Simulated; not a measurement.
# Ca_Li in LiF (Fm-3m), charge −1

Aim: the structure, spin and electronic states of Ca_Li in LiF (Fm-3m) with charge −1. The model is a cell of 54 host atoms with 1 Li taken out and 1 Ca put in.

Main program and level: unnamed code; plane-wave PAW DFT, PBEsol; relaxation and single points of a defect supercell at fixed charge in a uniform background.

## 1. The starting structure

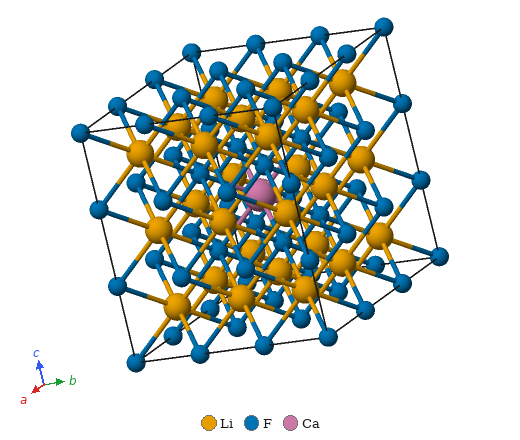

The starting structure, seen slightly off an axis (lithium orange, fluorine blue, calcium pink). Bonds to atoms that aren't drawn are left out. Some periodic images of atoms are drawn too.

The cell holds 54 atoms: 26 Li, 27 F and 1 Ca. Cell: a = 8.499 Å, b = 8.499 Å, c = 8.499 Å, α = 60.0°, β = 60.0°, γ = 60.0°. It derives from LiF (space group Fm-3m). Nearest the centre at fractional (0.667, 0.667, 0.333): Ca51 at 0.00 Å, F28 at 2.00 Å, F34 at 2.00 Å, F32 at 2.00 Å, F44 at 2.00 Å, F46 at 2.00 Å, F50 at 2.00 Å, Li13 at 2.83 Å. The cell carries charge −1.

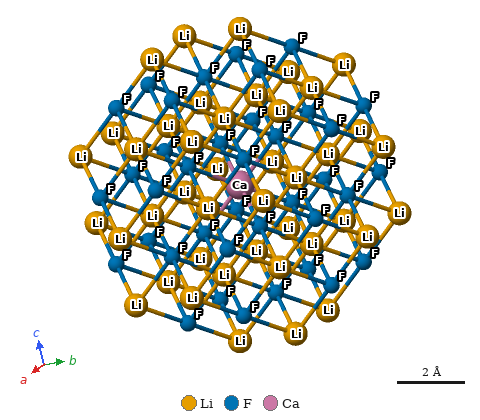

The atoms within 5 Å of the centre.

The host's dielectric constants go in as inputs: 2.09 for the electrons alone, 9.46 with the ions, from a response run on this crystal (DFPT, PBEsol) at that run's own cell.

The cell's shortest repeat is 8.5 Å.

## 2. Relaxation, PBEsol

Random displacements of about 0.05 Å break the site symmetry at the start, so that the relaxation can reach a distorted minimum if there is one. Forces are taken at one point at (¼, ¼, ¼). The cell holds 1 electron more than the neutral one, with a uniform background that keeps it neutral on the whole.

The input, qm1.relax/input.yaml:

```yaml
crystal:
  lattice:
    - [0.0, 6.00988155, 6.00988155]
    - [6.00988155, 0.0, 6.00988155]
    - [6.00988155, 6.00988155, 0.0]
  atoms:
    - { symbol: Li, position: [0.0, 0.0, 0.0] }
    - { symbol: F, position: [0.16666667, 0.16666667, 0.16666667] }
    - { symbol: Li, position: [0.0, 0.0, 0.33333333] }
    - { symbol: F, position: [0.16666667, 0.16666667, 0.5] }
    - { symbol: Li, position: [0.0, 0.0, 0.66666667] }
    - { symbol: F, position: [0.16666667, 0.16666667, 0.83333333] }
    - { symbol: Li, position: [0.0, 0.33333333, 0.0] }
    - { symbol: F, position: [0.16666667, 0.5, 0.16666667] }
    - { symbol: Li, position: [0.0, 0.33333333, 0.33333333] }
    - { symbol: F, position: [0.16666667, 0.5, 0.5] }
    - { symbol: Li, position: [0.0, 0.33333333, 0.66666667] }
    - { symbol: F, position: [0.16666667, 0.5, 0.83333333] }
    - { symbol: Li, position: [0.0, 0.66666667, 0.0] }
    - { symbol: F, position: [0.16666667, 0.83333333, 0.16666667] }
    - { symbol: Li, position: [0.0, 0.66666667, 0.33333333] }
    - { symbol: F, position: [0.16666667, 0.83333333, 0.5] }
    - { symbol: Li, position: [0.0, 0.66666667, 0.66666667] }
    - { symbol: F, position: [0.16666667, 0.83333333, 0.83333333] }
    - { symbol: Li, position: [0.33333333, 0.0, 0.0] }
    - { symbol: F, position: [0.5, 0.16666667, 0.16666667] }
    - { symbol: Li, position: [0.33333333, 0.0, 0.33333333] }
    - { symbol: F, position: [0.5, 0.16666667, 0.5] }
    - { symbol: Li, position: [0.33333333, 0.0, 0.66666667] }
    - { symbol: F, position: [0.5, 0.16666667, 0.83333333] }
    - { symbol: Li, position: [0.33333333, 0.33333333, 0.0] }
    - { symbol: F, position: [0.5, 0.5, 0.16666667] }
    - { symbol: Li, position: [0.33333333, 0.33333333, 0.33333333] }
    - { symbol: F, position: [0.5, 0.5, 0.5] }
    - { symbol: Li, position: [0.33333333, 0.33333333, 0.66666667] }
    - { symbol: F, position: [0.5, 0.5, 0.83333333] }
    - { symbol: Li, position: [0.33333333, 0.66666667, 0.0] }
    - { symbol: F, position: [0.5, 0.83333333, 0.16666667] }
    - { symbol: Li, position: [0.33333333, 0.66666667, 0.33333333] }
    - { symbol: F, position: [0.5, 0.83333333, 0.5] }
    - { symbol: Li, position: [0.33333333, 0.66666667, 0.66666667] }
    - { symbol: F, position: [0.5, 0.83333333, 0.83333333] }
    - { symbol: Li, position: [0.66666667, 0.0, 0.0] }
    - { symbol: F, position: [0.83333333, 0.16666667, 0.16666667] }
    - { symbol: Li, position: [0.66666667, 0.0, 0.33333333] }
    - { symbol: F, position: [0.83333333, 0.16666667, 0.5] }
    - { symbol: Li, position: [0.66666667, 0.0, 0.66666667] }
    - { symbol: F, position: [0.83333333, 0.16666667, 0.83333333] }
    - { symbol: Li, position: [0.66666667, 0.33333333, 0.0] }
    - { symbol: F, position: [0.83333333, 0.5, 0.16666667] }
    - { symbol: Li, position: [0.66666667, 0.33333333, 0.33333333] }
    - { symbol: F, position: [0.83333333, 0.5, 0.5] }
    - { symbol: Li, position: [0.66666667, 0.33333333, 0.66666667] }
    - { symbol: F, position: [0.83333333, 0.5, 0.83333333] }
    - { symbol: Li, position: [0.66666667, 0.66666667, 0.0] }
    - { symbol: F, position: [0.83333333, 0.83333333, 0.16666667] }
    - { symbol: Ca, position: [0.66666667, 0.66666667, 0.33333333] }
    - { symbol: F, position: [0.83333333, 0.83333333, 0.5] }
    - { symbol: Li, position: [0.66666667, 0.66666667, 0.66666667] }
    - { symbol: F, position: [0.83333333, 0.83333333, 0.83333333] }
  host:
    repeats: [3, 3, 3]
    atoms:
      - { symbol: Li, position: [0.0, 0.0, 0.0] }
      - { symbol: F, position: [0.5, 0.5, 0.5] }
total_charge: -1
basis:
  ecutwfc: 420
  xc_grid: 2
hamiltonian:
  xc: pbesol
  pseudopotentials: { kind: paw, paw: { folder: soft_1 }, xc_functional: pbe }
kpoints:
  mp_grid: { grid: [1, 1, 1], shift: [0.25, 0.25, 0.25] }
scf:
  occupations: { method: fixed }
  max_iter: 80
output:
  forces: true
  charged_corrections:
    epsilon: 2.09
    static_epsilon: 9.46
    defect_position: [0.666667, 0.666667, 0.333333]
relax:
  f_tol: 0.02
  max_steps: 80
  random_displacement: { amplitude: 0.05, seed: 8675 }
checkpoint:
  write: "../qm1.relax.run"
  compress: false
  write_wavefunctions: true
  write_every: 100000
```

The run is started by

```sh
> dft run input.yaml --threads 4 --pin off --max-ram 7536MiB --backend cpu --events-out ev --progress --plain --runs-dir out
```

Numbers of over 12 decimals in the logs are rounded to 6 here.

Output:

```text
[... repeated set-up lines and file paths are left out, and long positions are rounded to six places ...]
Engine: dft, aarch64-unknown-linux-gnu
Pseudopotentials: kind: paw
Pseudopotential: Li, paw, valence charge 3, recommended cutoff 420 eV (normal), soft_1/Li.paw
Pseudopotential: F, paw, valence charge 7, recommended cutoff 420 eV (normal), soft_1/F.paw
Pseudopotential: Ca, paw, valence charge 10, recommended cutoff 420 eV (normal), soft_1/Ca.paw
Functional definition: PBEsol
  exchange = pbesol_x
  correlation = pbesol_c
Crystal: 54 atoms, lattice volume = 434.138 Å³
Basis set: ecut = 420 eV, 8441 PW (Γ), exchange–correlation on 120×120×120 points (8 copies of the dense FFT grid, shifted against one another)
Bands: 193, of which v1, the nominal top of the filled ones, is band 139 counted from 1 (138 counted from 0)
Symmetry: 1 space group operations
k-points: 1
Non-local potential: Li, projectors of the file, l = 0: 3, l = 1: 2, l = 2: 1
Non-local potential: F, projectors of the file, l = 0: 2, l = 1: 2, l = 2: 1
Non-local potential: Ca, projectors of the file, l = 0: 3, l = 1: 2, l = 2: 2
PAW form: soft (Blöchl's): semilocal exchange-correlation on the pseudo side does not see the compensation charge
PAW frozen core: F, regenerated for the run's functional, and the local potential with it (the file was generated under x = pbe(κ = 0.804, μ = 0.219515), c = pbe(β = 0.066725))
PAW frozen core: Ca, regenerated for the run's functional, and the local potential with it (the file was generated under x = pbe(κ = 0.804, μ = 0.219515), c = pbe(β = 0.066725))
PAW one-centre angular grid: Li, 110 points (default); XC on 64 Gauss nodes
PAW one-centre angular grid: F, 110 points (default); XC on 64 Gauss nodes
PAW one-centre angular grid: Ca, 110 points (default); XC on 64 Gauss nodes
Initial density: superposition of atomic densities (chi_scale 0.1, normalization cell, long waves kept (reshape's long-wave potential 0.31 eV rms))
Initial wavefunctions: pseudopotential atomic-orbital guess
Functional: x = pbesol(κ = 0.804, μ = 0.123457), c = pbesol(β = 0.046)
SCF iter   1: F=—  HF=-28768.775334 eV  |F-HF|=—  |Δ(HF+E_count)|=         —  Δρ=1.16e-1  dr2=9.10e1  ethr=3.10e-3  ⟨swp⟩=6.0  Hψ=793  notcnv=0  defer=52
preconditioner: auto → Resta (q_TF=auto, 2.533 Å⁻¹)  ε∞=2.9  [insulator: Δε(μ)=0.048 eV  Ē_g=19.126 eV  n_scr=112 (ndim 8)  ℏωp=26.3 eV  f_vac=0.000  ε∞_Penn≈2.9]
SCF iter   2: F=—  HF=-28751.610406 eV  |F-HF|=—  |Δ(HF+E_count)|=    1.72e1  Δρ=4.59e-2  dr2=5.12e0  ethr=3.10e-3  ⟨swp⟩=7.0  Hψ=434  notcnv=0  defer=51
SCF iter   3: F=—  HF=-28750.784200 eV  |F-HF|=—  |Δ(HF+E_count)|=   8.26e-1  Δρ=2.23e-2  dr2=1.29e0  ethr=1.84e-3  ⟨swp⟩=5.0  Hψ=326  notcnv=0  defer=52
SCF iter   4: F=—  HF=-28750.783145 eV  |F-HF|=—  |Δ(HF+E_count)|=   1.06e-3  Δρ=9.50e-3  dr2=2.45e-1  ethr=4.65e-4  ⟨swp⟩=7.0  Hψ=355  notcnv=0  defer=52
SCF iter   5: F=—  HF=-28750.744220 eV  |F-HF|=—  |Δ(HF+E_count)|=   3.89e-2  Δρ=2.46e-3  dr2=3.13e-2  ethr=8.80e-5  ⟨swp⟩=4.0  Hψ=319  notcnv=0  defer=52
SCF iter   6: F=—  HF=-28750.735951 eV  |F-HF|=—  |Δ(HF+E_count)|=   8.27e-3  Δρ=9.53e-4  dr2=2.71e-3  ethr=1.12e-5  ⟨swp⟩=7.0  Hψ=275  notcnv=0  defer=52
SCF iter   7: F=—  HF=-28750.735884 eV  |F-HF|=—  |Δ(HF+E_count)|=   6.70e-5  Δρ=3.72e-4  dr2=6.34e-4  ethr=9.73e-7  ⟨swp⟩=2.0  Hψ=307  notcnv=0  defer=52
SCF iter   8: F=—  HF=-28750.735726 eV  |F-HF|=—  |Δ(HF+E_count)|=   1.58e-4  Δρ=7.56e-5  dr2=3.84e-5  ethr=2.28e-7  ⟨swp⟩=3.0  Hψ=265  notcnv=0  defer=52
SCF iter   9: F=-28750.735713 eV  HF=-28750.735718 eV  |F-HF|=4.91e-6  |Δ(HF+E_count)|=   8.15e-6  Δρ=3.12e-5  dr2=5.77e-6  ethr=3.60e-9  ⟨swp⟩=8.0  Hψ=538  notcnv=0
SCF 1 converged in 9 iterations: F = -28750.735713 eV  dr2 = 5.77e-6
  greatest PAW one-centre occupation: 1.000 electrons in one spin orbital (limit 2), on the Li atom at site 44 (counted from 0), in its partial waves of l = 0
relax step   1: F+E_penalty+E_count = -28750.73571294 eV  Δ(F+E_penalty+E_count) = +0.000e0 eV  max|allowed force component| = 3.493e0 eV/Å  Δτ_max = 0.0000 Å  (9 SCF iters, dr2 threshold 1.00e-5 eV, accepted)
[... the SCF cycles and remarks between the steps are left out from here to the last step ...]
relax step   2: F+E_penalty+E_count = -28752.14516404 eV  Δ(F+E_penalty+E_count) = -1.409e0 eV  max|allowed force component| = 1.567e0 eV/Å  Δτ_max = 0.1017 Å  (5 SCF iters, dr2 threshold 1.00e-4 eV, accepted)
relax step   3: F+E_penalty+E_count = -28753.03557564 eV  Δ(F+E_penalty+E_count) = -8.904e-1 eV  max|allowed force component| = 4.638e-1 eV/Å  Δτ_max = 0.2000 Å  (6 SCF iters, dr2 threshold 1.00e-4 eV, accepted)
relax step   4: F+E_penalty+E_count = -28753.12680047 eV  Δ(F+E_penalty+E_count) = -9.122e-2 eV  max|allowed force component| = 6.534e-1 eV/Å  Δτ_max = 0.1951 Å  (7 SCF iters, dr2 threshold 1.88e-5 eV, accepted)
relax step   5: F+E_penalty+E_count = -28753.28752670 eV  Δ(F+E_penalty+E_count) = -1.607e-1 eV  max|allowed force component| = 1.699e-1 eV/Å  Δτ_max = 0.0873 Å  (5 SCF iters, dr2 threshold 3.74e-5 eV, accepted)
relax step   6: F+E_penalty+E_count = -28753.18521609 eV  Δ(F+E_penalty+E_count) = +1.023e-1 eV  max|allowed force component| = 5.130e-1 eV/Å  Δτ_max = 0.2000 Å  (8 SCF iters, dr2 threshold 1.95e-6 eV, rejected (line search))
relax step   7: F+E_penalty+E_count = -28753.34483486 eV  Δ(F+E_penalty+E_count) = -5.731e-2 eV  max|allowed force component| = 1.097e-1 eV/Å  Δτ_max = 0.1000 Å  (8 SCF iters, accepted)
relax step   8: F+E_penalty+E_count = -28753.36653229 eV  Δ(F+E_penalty+E_count) = -2.170e-2 eV  max|allowed force component| = 9.992e-2 eV/Å  Δτ_max = 0.1000 Å  (8 SCF iters, dr2 threshold 8.13e-7 eV, accepted)
relax step   9: F+E_penalty+E_count = -28753.37252018 eV  Δ(F+E_penalty+E_count) = -5.988e-3 eV  max|allowed force component| = 2.008e-1 eV/Å  Δτ_max = 0.0899 Å  (7 SCF iters, dr2 threshold 4.16e-6 eV, accepted)
relax step  10: F+E_penalty+E_count = -28753.39228854 eV  Δ(F+E_penalty+E_count) = -1.977e-2 eV  max|allowed force component| = 7.376e-2 eV/Å  Δτ_max = 0.0474 Å  (5 SCF iters, dr2 threshold 3.34e-5 eV, accepted)
relax step  11: F+E_penalty+E_count = -28753.39947423 eV  Δ(F+E_penalty+E_count) = -7.186e-3 eV  max|allowed force component| = 4.765e-2 eV/Å  Δτ_max = 0.0423 Å  (7 SCF iters, dr2 threshold 7.34e-7 eV, accepted)
relax step  12: F+E_penalty+E_count = -28753.40163287 eV  Δ(F+E_penalty+E_count) = -2.159e-3 eV  max|allowed force component| = 2.204e-2 eV/Å  Δτ_max = 0.0215 Å  (6 SCF iters, accepted)
relax step  13: F+E_penalty+E_count = -28753.40263867 eV  Δ(F+E_penalty+E_count) = -1.006e-3 eV  max|allowed force component| = 4.326e-2 eV/Å  Δτ_max = 0.0318 Å  (7 SCF iters, accepted)
relax step  14: F+E_penalty+E_count = -28753.40208430 eV  Δ(F+E_penalty+E_count) = +5.544e-4 eV  max|allowed force component| = 5.559e-2 eV/Å  Δτ_max = 0.1226 Å  (8 SCF iters, dr2 threshold 4.00e-7 eV, rejected (line search))
relax step  15: F+E_penalty+E_count = -28753.40610290 eV  Δ(F+E_penalty+E_count) = -3.464e-3 eV  max|allowed force component| = 2.664e-2 eV/Å  Δτ_max = 0.0613 Å  (7 SCF iters, accepted)
relax step  16: F+E_penalty+E_count = -28753.40526529 eV  Δ(F+E_penalty+E_count) = +8.376e-4 eV  max|allowed force component| = 7.640e-2 eV/Å  Δτ_max = 0.0975 Å  (8 SCF iters, rejected (line search))
relax step  17: F+E_penalty+E_count = -28753.40770716 eV  Δ(F+E_penalty+E_count) = -1.604e-3 eV  max|allowed force component| = 2.306e-2 eV/Å  Δτ_max = 0.0318 Å  (7 SCF iters, accepted)
relax step  18: F+E_penalty+E_count = -28753.40771964 eV  Δ(F+E_penalty+E_count) = -1.248e-5 eV  max|allowed force component| = 3.305e-2 eV/Å  Δτ_max = 0.0040 Å  (5 SCF iters, accepted)
relax step  19: F+E_penalty+E_count = -28753.40740756 eV  Δ(F+E_penalty+E_count) = +3.121e-4 eV  max|allowed force component| = 2.342e-2 eV/Å  Δτ_max = 0.0449 Å  (6 SCF iters, dr2 threshold 8.18e-7 eV, rejected (line search))
SCF iter   1: F=—  HF=-28753.405894 eV  |F-HF|=—  |Δ(HF+E_count)|=         —  Δρ=1.63e-3  dr2=7.30e-3  ethr=2.14e-5  ⟨swp⟩=5.0  Hψ=340  notcnv=0  defer=52
SCF iter   2: F=—  HF=-28753.407074 eV  |F-HF|=—  |Δ(HF+E_count)|=   1.18e-3  Δρ=8.60e-4  dr2=1.63e-3  ethr=2.63e-6  ⟨swp⟩=2.0  Hψ=205  notcnv=0  defer=52
SCF iter   3: F=—  HF=-28753.407775 eV  |F-HF|=—  |Δ(HF+E_count)|=   7.00e-4  Δρ=2.69e-4  dr2=2.12e-4  ethr=5.86e-7  ⟨swp⟩=2.0  Hψ=262  notcnv=0  defer=52
SCF iter   4: F=—  HF=-28753.407744 eV  |F-HF|=—  |Δ(HF+E_count)|=   3.07e-5  Δρ=5.67e-5  dr2=1.06e-5  ethr=7.61e-8  ⟨swp⟩=2.0  Hψ=259  notcnv=0  defer=49
SCF iter   5: F=—  HF=-28753.408187 eV  |F-HF|=—  |Δ(HF+E_count)|=   4.43e-4  Δρ=1.80e-5  dr2=9.45e-7  ethr=3.80e-9  ⟨swp⟩=2.0  Hψ=260  notcnv=0  defer=49
SCF iter   6: F=—  HF=-28753.408187 eV  |F-HF|=—  |Δ(HF+E_count)|=   8.25e-7  Δρ=7.04e-6  dr2=1.29e-7  ethr=3.40e-10  ⟨swp⟩=2.0  Hψ=262  notcnv=0  defer=49
SCF iter   7: F=-28753.408187 eV  HF=-28753.408187 eV  |F-HF|=5.53e-9  |Δ(HF+E_count)|=   2.27e-8  Δρ=2.52e-6  dr2=1.62e-8  ethr=3.60e-11  ⟨swp⟩=4.0  Hψ=455  notcnv=0
SCF 20 converged in 7 iterations: F = -28753.408187 eV  dr2 = 1.62e-8
relax step  20: F+E_penalty+E_count = -28753.40818748 eV  Δ(F+E_penalty+E_count) = -4.678e-4 eV  max|allowed force component| = 7.596e-3 eV/Å  Δτ_max = 0.0206 Å  (7 SCF iters, accepted)
NSCF: frozen V_eff on 1 k-points
the band table was solved once a step of the walk had ended and its energy, with any forces and stress, was formed, with the checks that follow a solve (922 applications of the Hamiltonian). They found nothing against the state; [...]
SCF converged after 7 iterations
Free energy (F): -28753.408187 eV
Harris-Foulkes:  -28753.408187 eV  (|F-HF|=5.53e-9)
Internal energy: -28753.408187 eV  (E = F + TS)
E sigma→0 (E₀):  -28753.408187 eV
Fermi energy:    9.772835 eV
--- Per-component energies (eV) ---
  E_band       = -3081.144090
  E_kinetic    = 6101.500870
  E_local      = -18009.150851  (includes V_loc(G=0)·N_el)
  E_nonlocal   = 1957.502886
  E_hartree    = 6251.926456
  E_xc         = -2450.366269
  E_vxc        = -3160.760276  (∫ρ·V_xc dr)
  E_paw        = -6790.074504  (= ΣΔE_a)
  E_vpaw       = -2474.111516  (= ΣTr[D̂ρ^β])
  E_aug_tail   = 0.025886  (compensation charges beyond the density's cutoff)
  E_ewald      = -15816.037408
  E_core_change = 1.264746  (= ΣΔE_core)
  E_smearing   = -0.000000  (= −TS)
  E_closure    = 0.000000  (closes the sum)
  E_deformation_potential = -16.405001  (in the stress; not in F)
  Σ components = -28753.408187   (vs F -28753.408187, Δ=0.00e0)
--- Forces (eV/Å), atoms counted from 1 ---
  atom   1  Li    -0.00081646    -0.00073589    -0.00023928
  atom   2  F      0.00061690     0.00044875    -0.00127608
  [... 25 atoms left out ...]
  atom  28  F     -0.00549622    -0.00550398    -0.00184908
  [... 3 atoms left out ...]
  atom  32  F      0.00094967     0.00065505    -0.00305911
  [... 1 atom left out ...]
  atom  34  F      0.00035998    -0.00403393     0.00700810
  atom  35  Li     0.00262629     0.00175246    -0.00252066
  [... 8 atoms left out ...]
  atom  44  F      0.00079173     0.00156699    -0.00299063
  [... 1 atom left out ...]
  atom  46  F     -0.00472912     0.00105147     0.00759601
  atom  47  Li     0.00238012     0.00244653    -0.00272942
  [... 2 atoms left out ...]
  atom  50  F      0.00265119     0.00273009    -0.00316154
  atom  51  Ca     0.00042754    -0.00163469     0.00277385
  [... 1 atom left out ...]
  atom  53  Li     0.00012596     0.00023886    -0.00164511
  [... 1 atom left out ...]
  max |Σ_I F_I| component: 3.57e-5 eV/Å
--- Charged-cell corrections in eV (Makov–Payne, q = -1.000 e, ε = 9.460) ---
  F (periodic)     = -28753.408187  (uncorrected; the corrections below are reported, never added to it)
  E_corr1          = +0.290309  (monopole, q²α_M/2εL)
  F Makov-Payne    = -28753.117878  (F + E_corr1; no measured alignment; for a localised charge, not one spread in a band: unchecked)
  no potential alignment in this run, which stands beside a crystal: run the host's input off dft write-host-input, and read the two finished runs by dft place-levels (neither reads a slab, a wire or a sheet, whose cell leaves a vacuum)
--- Band table (eV) ---
  k-point 0: bands = ["-38.9275", "-38.9008", "-38.8864", "-38.8839", [... 185 left out ...] "18.7794", "18.8955", "18.9116", "19.1049"]
--- Relaxed structure (20 steps of the walk, 16 accepted, 0 SCFs on fresh bases) ---
  F+E_penalty+E_count = -28753.40818748 eV   max|allowed force component| = 7.596e-3 eV/Å
  atoms:
    - { symbol: Li, position: [0.003867, 0.002763, -0.006208] }
    - { symbol: F, position: [0.166165, 0.165032, 0.165730] }
    [... 25 atoms left out ...]
    - { symbol: F, position: [0.485338, 0.484209, 0.453521] }
    [... 3 atoms left out ...]
    - { symbol: F, position: [0.479175, 0.846070, 0.160448] }
    [... 1 atom left out ...]
    - { symbol: F, position: [0.491364, 0.893826, 0.470285] }
    - { symbol: Li, position: [0.326237, 0.644996, 0.714941] }
    [... 8 atoms left out ...]
    - { symbol: F, position: [0.847183, 0.478041, 0.160433] }
    [... 1 atom left out ...]
    - { symbol: F, position: [0.894982, 0.490236, 0.470252] }
    - { symbol: Li, position: [0.646024, 0.325184, 0.715047] }
    [... 2 atoms left out ...]
    - { symbol: F, position: [0.846626, 0.845508, 0.161141] }
    - { symbol: Ca, position: [0.653667, 0.652493, 0.366037] }
    [... 1 atom left out ...]
    - { symbol: Li, position: [0.669239, 0.668168, 0.681434] }
    [... 1 atom left out ...]
```

Elapsed: 55 s, on 4 threads of Arm Neoverse V2, shared host; peak memory 0.81 GiB.

(Part 1 of 2 ends here.)

[Logs are printed without paths, hosts, clocks, repeated set-up lines and the standing remarks that a program may print on its own settings, such as how far it seeks lower states.]

[Hosts, paths, dates, database ids (printed as entryN), source tags and the programs' standing remarks are cut or masked in the printed files.]

[A defect's name tells the site on which it was built; relaxed atoms can leave that site.]

[For some hosts the program warned that the k-mesh of the response run may be too coarse for force constants and the static dielectric constant; such warnings are not shown here.]
